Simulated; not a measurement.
**AlCO+ (quintet): one geometry, many settings**

Aim: run AlCO+ (quintet) at one geometry under a spread of methods and options, and see what each costs and gives.

Method: the settings change from run to run; program: unnamed code, Gaussian basis.

28 further runs of the same task are left out: 2 for a known fault of the program, 8 that didn't finish, 18 set aside as unsound or not needed.

## (1) The geometry

The geometry is a PBE0/def2-TZVP stationary point (not a proven minimum) of the parent state, kept for this charge and spin.

3 atoms, charge 1, spin multiplicity 5.

Atoms are counted from 1 here; the program's logs count them from 0.

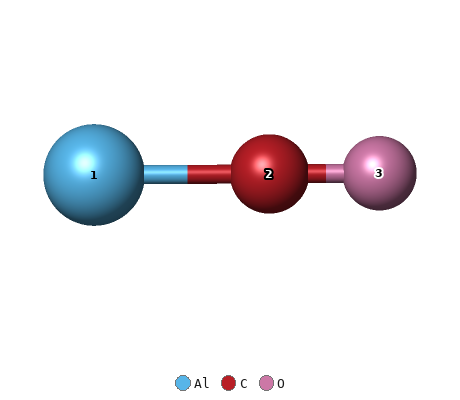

The structure; aluminium blue, carbon red, oxygen pink; atoms are numbered from 1 in the order of the file.

## (2) HF/6-31G

Input file in.yaml:

```yaml
crystal:
  periodic: [false, false, false]
  atoms:
    - {symbol: Al, position_ang: [0.000000, 0.000000, 1.617200]}
    - {symbol: C, position_ang: [0.000000, 0.000000, -0.229400]}
    - {symbol: O, position_ang: [0.000000, 0.000000, -1.387800]}
basis:
  gaussian: {orbitals: 6-31G}
total_charge: 1
magnetization: {spin_polarized: false, initial_magnetization: 4}
hamiltonian: {xc: hf}
output: {orbitals: {seedname: orbitals}}
```

The run is started by

```sh
> dft run in.yaml --threads 1 --pin off --events-out ev --progress --plain --max-ram 2393MiB
```

The log of the run:

```text
Functional definition: HF
  name "HF"
  cite "Fock, Z. Phys. 61, 126 (1930) doi:10.1007/BF01340294"
  parent pbe
  exchange = exact_x
  correlation = 0
340 factors; integrals over basis functions are off by at most 2.0e-4 eV
mean field evaluation 1: about -9624.4430 eV, gradient 4.2e1 eV
mean field evaluation 2: about -9624.7696 eV, gradient 4.1e1 eV
mean field evaluation 4: about -9631.0986 eV, gradient 3.9e0 eV
mean field evaluation 8: about -9632.0027 eV, gradient 2.2e0 eV
mean field evaluation 16: about -9632.0680 eV, gradient 1.3e-5 eV
mean field evaluation 32: about -9552.1734 eV, gradient 1.5e2 eV
mean field evaluation 64: about -9625.9721 eV, gradient 2.6e1 eV
mean field evaluation 96: about -9630.0628 eV, gradient 6.8e0 eV
mean field -9634.51766437 eV, -354.0619936548 hartree, gradient 1.5e-5 eV, S^2 6.000000; 2 other end points of the search recorded, 0 dependent functions left out
reference -9634.51766437 eV, -354.0619936548 hartree; 15, 11 occupied and 16, 20 virtual orbitals, 340 factors
Total energy: -9634.51766437 eV, -354.0619936548 hartree
```

It took 0.39 s on 1 thread of Arm Neoverse V2, shared host.

## (3) NEVPT2(4,5)/cc-pVDZ

in.yaml, as its differences from that of step 2:

```diff
@@ -7,6 +7,6 @@
 basis:
-  gaussian: {orbitals: 6-31G}
+  gaussian: {orbitals: cc-pVDZ}
 total_charge: 1
 magnetization: {spin_polarized: false, initial_magnetization: 4}
-hamiltonian: {xc: hf}
-output: {orbitals: {seedname: orbitals}}
+correlation: {method: sc_nevpt2, electrons: valence, active_space: {window: {electrons: 4, orbitals: 5}}}
+accuracy: high
```

Same command.

The log of the run, shortened:

```text
Functional definition: HF
  name "HF"
  cite "Fock, Z. Phys. 61, 126 (1930) doi:10.1007/BF01340294"
  parent pbe
[...]
893 factors; integrals over basis functions are off by at most 3.4e-9 eV
[...]
mean field -9636.97438058 eV, -354.1522763106 hartree, gradient 1.4e-8 eV, S^2 6.000000; 15 other end points of the search recorded, 0 dependent functions left out
reference -9636.97438058 eV, -354.1522763106 hartree; 15, 11 occupied and 31, 35 virtual orbitals, 893 factors
state -9636.97438058 eV, -354.1522763106 hartree
state -9636.97438058 eV, -354.1522763106 hartree; corrected -9643.68539504 eV, -354.3989015428 hartree
WARN: 1 active orbitals are nearly empty or full. The corrections depend on them more than the energy does, and are more stable in an active space without them
Total energy: -9643.68539504 eV, -354.3989015428 hartree
```

Run time: 8 s. Hardware: 1 thread of Arm Neoverse V2, shared host.

From the report: 3 determinants; active occupations 1.00, 1.00, 1.00, 1.00, 0.00. The report marks this result as in doubt.

## (4) CCSD on ROHF/cc-pVDZ

in.yaml, as its differences from that of step 3:

```diff
@@ -10,3 +10,3 @@
 magnetization: {spin_polarized: false, initial_magnetization: 4}
-correlation: {method: sc_nevpt2, electrons: valence, active_space: {window: {electrons: 4, orbitals: 5}}}
-accuracy: high
+correlation: {method: ccsd, electrons: valence, diis_vectors: 4}
+output: {forces: true}
```

Launched as before.

The log of the run, shortened:

```text
Functional definition: HF
  name "HF"
  cite "Fock, Z. Phys. 61, 126 (1930) doi:10.1007/BF01340294"
  parent pbe
[...]
444 factors; integrals over basis functions are off by at most 1.3e-3 eV
[...]
mean field -9636.97429047 eV, -354.1522729988 hartree, gradient 1.7e-6 eV, S^2 6.000000; 15 other end points of the search recorded, 0 dependent functions left out
[...]
determinant -9636.97429047 eV, -354.1522729988 hartree, with singles and doubles -9644.42502511 eV, -354.4260824467 hartree
determinant -9634.42694161 eV, -354.0586596550 hartree, with singles and doubles -9641.52021805 eV, -354.3193327561 hartree
determinant -9634.26094666 eV, -354.0525594532 hartree, with singles and doubles -9642.70588229 eV, -354.3629051132 hartree
determinant -9633.85330293 eV, -354.0375788223 hartree, with singles and doubles -9642.69780380 eV, -354.3626082342 hartree
[...]
determinant -9633.55697647 eV, -354.0266890259 hartree, with singles and doubles -9640.57708882 eV, -354.2846733962 hartree
7 core orbitals not correlated: weight in the atoms' cores, before any rotation towards them, 1.000 or more for the frozen orbitals, at most 0.000 for the correlated occupied ones
reference -9636.97429047 eV, -354.1522729988 hartree; 8, 4 occupied and 31, 35 virtual orbitals, 444 factors
second order -6.56490223 eV of doubles, -0.14981417 eV of singles
cycle   1  -7.45194150 eV  change   -1.2e-3 eV  update   1.7e-3
[...]
cycle  13  -7.45333886 eV  change   -1.5e-6 eV  update   8.9e-7
[...]
Total energy: -9644.42762933 eV, -354.4261781499 hartree
Atom 0 at     0.000000     0.000000     1.617200 Å, force     0.000000     0.000000     0.083969 eV/Å
Atom 1 at     0.000000     0.000000    -0.229400 Å, force     0.000000    -0.000000    16.513847 eV/Å
Atom 2 at     0.000000     0.000000    -1.387800 Å, force     0.000000     0.000000   -16.597816 eV/Å
Dipole moment:    -0.000000     0.000000     0.755908 e Å
```

It took 8.5 s on 1 thread of Arm Neoverse V2, shared host.

From the report: correlation -7.4533 eV; T1 0.027; largest double amplitude 0.08.

## (5) CCSD(T) on UHF/cc-pVDZ

in.yaml, as its differences from that of step 4:

```diff
@@ -9,4 +9,5 @@
 total_charge: 1
-magnetization: {spin_polarized: false, initial_magnetization: 4}
-correlation: {method: ccsd, electrons: valence, diis_vectors: 4}
+magnetization: {spin_polarized: true, initial_magnetization: 4}
+correlation: {method: ccsd_t, electrons: all, diis_vectors: 12}
+scf: {lower_state_search: full}
 output: {forces: true}
```

Launched as before.

The log of the run, shortened:

```text
Functional definition: HF
  name "HF"
  cite "Fock, Z. Phys. 61, 126 (1930) doi:10.1007/BF01340294"
  parent pbe
[...]
444 factors; integrals over basis functions are off by at most 1.3e-3 eV
[...]
mean field -9637.21460738 eV, -354.1611044827 hartree, gradient 8.3e-7 eV, S^2 6.016789; 19 other end points of the search recorded, 0 dependent functions left out
determinant -9637.21460738 eV, -354.1611044827 hartree, with singles and doubles -9644.66940673 eV, -354.4350633055 hartree
determinant -9634.66795532 eV, -354.0675167456 hartree, with singles and doubles -9641.75904858 eV, -354.3281096163 hartree
determinant -9634.53259070 eV, -354.0625421875 hartree, with singles and doubles -9642.94769376 eV, -354.3717915211 hartree
determinant -9634.09800626 eV, -354.0465715040 hartree, with singles and doubles -9642.98690654 eV, -354.3732325641 hartree
determinant -9633.79214071 eV, -354.0353311523 hartree, with singles and doubles -9640.81924587 eV, -354.2935725037 hartree
reference -9637.21460738 eV, -354.1611044827 hartree; 15, 11 occupied and 31, 35 virtual orbitals, 444 factors
second order -6.69102963 eV of doubles, -0.00000000 eV of singles
cycle   1  -7.45609769 eV  change   -1.3e-3 eV  update   1.8e-3
[...]
cycle  11  -7.45752592 eV  change   -2.2e-7 eV  update   8.6e-7
perturbative correction -0.21948550 eV, -0.0080659433 hartree
[...]
Total energy: -9644.89161880 eV, -354.4432294487 hartree
Atom 0 at     0.000000     0.000000     1.617200 Å, force     0.000000    -0.000000     0.243757 eV/Å
Atom 1 at     0.000000     0.000000    -0.229400 Å, force     0.000000    -0.000000    16.389825 eV/Å
Atom 2 at     0.000000     0.000000    -1.387800 Å, force    -0.000000     0.000000   -16.633582 eV/Å
Dipole moment:    -0.000000    -0.000000     0.717375 e Å
```

Wall time 24 s (1 thread of Arm Neoverse V2, shared host).

From the report: ⟨S²⟩ of the determinant 6.017 (pure quintet: 6.00); correlation -7.6770 eV; T1 0.018; largest double amplitude 0.07.

## (6) The runs in one table

Where basis and cores are those of an earlier UCCSDT(Q)/cc-pVDZ run (-9644.7083 eV), and the state is the same kind, the miss against it is given. † marks a result that the program doubts.

```csv
level,correlated,functions,energy (eV),from UCCSDT(Q) (meV),time
HF/6-31G,,31,-9634.5177,,0.39 s
"NEVPT2(4,5)/cc-pVDZ †",valence,46,-9643.6854,,8 s
CCSD on ROHF/cc-pVDZ,valence,46,-9644.4276,280.7,8.5 s
CCSD(T) on UHF/cc-pVDZ,all,46,-9644.8916,,24 s
```

## (7) Results

| quantity | value |
| --- | --- |
| runs | 4 |
| quickest | HF/6-31G, 0.39 s |
| slowest | CCSD(T) on UHF/cc-pVDZ, 24 s |

In words: Total energies in different bases, with other cores or another treatment of relativity can't be set against each other. CCSD(T) on UHF/cc-pVDZ took 62 times as long as HF/6-31G; the jobs differ in more than the method.
